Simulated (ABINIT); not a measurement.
Two runs on GaP (F-43m).

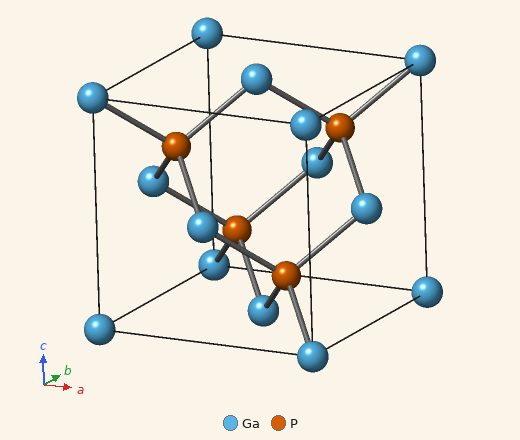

The structure (gallium blue, phosphorus orange). Bonds to atoms that aren't drawn are left out. Some periodic images of atoms are drawn too.

```
Ga P
1.0
     0.00000    2.72525    2.72525
     2.72525    0.00000    2.72525
     2.72525    2.72525    0.00000
Ga P
1 1
Direct
  0.00000 0.00000 0.00000
  0.25000 0.25000 0.25000
```

The cell and positions come from the Crystallography Open Database and are kept as given unless a step says otherwise.

The first (ABINIT, G0W0 on PBE, norm-conserving files, 4×4×4 mesh, 312 bands, screening to 359.2 eV, Godby-Needs plasmon pole) moved the gap on the mesh from 1.65 eV to 2.30 eV.

Question: What gap does the second give (ABINIT, evGW on PBE, norm-conserving files, 4×4×4 mesh, 312 bands, screening to 359.2 eV, Godby-Needs plasmon pole, carried to self-consistency)?

2.52 eV, that is +0.21 eV from the first. Updating W too weakens the screening and widens the gap further.

A denser mesh or path gives a starting gap of 1.59 eV: the GW mesh misses a band edge, so its gaps are not the fundamental one.

The 4×4×4 mesh is coarse for this cell, which bears on the long-range parts of exchange and screening.

Wall times in the study that this comes from, which may hold more runs than are used here (ABINIT, PBE, GaP, 2 atoms, cutoff 45 Ha), all on 8 MPI ranks of Arm Neoverse V1, shared host:

| run | k-mesh | bands | screening cutoff | frequencies | runs | wall time |
| --- | --- | --- | --- | --- | --- | --- |
| SCF | 6×6×6 | – | – | – | 1 | 10 s |
| states at fixed density | 4×4×4 | 320 | – | – | 1 | 56 s |
| screening | 4×4×4 | 312 | 13.2 Ha | plasmon pole | 1 | 3.3 min |
| G0W0 self-energy | 4×4×4 | 312 | 13.2 Ha | plasmon pole | 1 | 2 min |
| screening, one cycle | 4×4×4 | 312 | 13.2 Ha | plasmon pole | 4 | 18 s to 3.1 min each |
| evGW self-energy, one cycle | 4×4×4 | 312 | 13.2 Ha | plasmon pole | 2 | 12 to 13 min each |

Each time is that of one step. Some steps read the files of earlier runs, which need not all be listed here.

[Paths, hosts, dates, memory and timing lines, banners, echoed tables and standing remarks are left out of the program output.]

[Logs are printed without paths, hosts, clocks, repeated set-up lines and the standing remarks that a program may print on its own settings, such as how far it seeks lower states.]

[Runs of the session that timed out or met a known fault of the program may be left out.]

[Hosts, paths, dates, database ids (printed as entryN), source tags and the programs' standing remarks are cut or masked in the printed files.]

[G0W0 gaps are taken among the corrected bands and points alone; a level outside them can change the order at an edge.]

[Where the unnamed code stands beside ABINIT at settings called matched, ABINIT's density can come from a denser mesh and the files from another edition; pairs whose starting gaps differed by over 0.03 eV were left out, so agreement reads better than it is.]
